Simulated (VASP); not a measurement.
# LaFePO seen along its three axes

LaFePO in the tetragonal space group P4/nmm, a = 3.904 Å and c = 8.780 Å. This is the relaxed structure, by LDA+U in VASP.

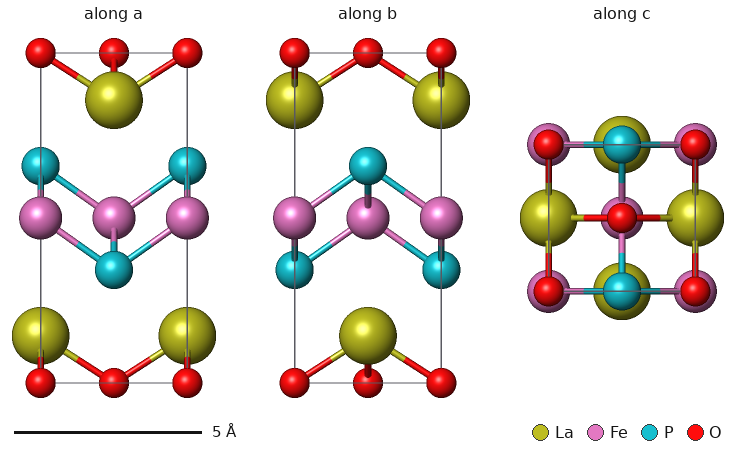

Down c the outline of the cell is a square, 3.90 Å on a side. The other two views show the cell's height c = 8.78 Å.

Atoms that lie behind one another merge in such a view: the 23 balls drawn show at 15 places down a, 15 places down b and 9 places down c.

Measured cost: 4.9 min on 4 MPI ranks of Intel Xeon Platinum 8488C (Sapphire Rapids), shared host (VASP, cell relaxation, LDA+U, spin-polarised, LaFePO, 8 atoms, k-mesh 6×6×3, cutoff 520 eV).
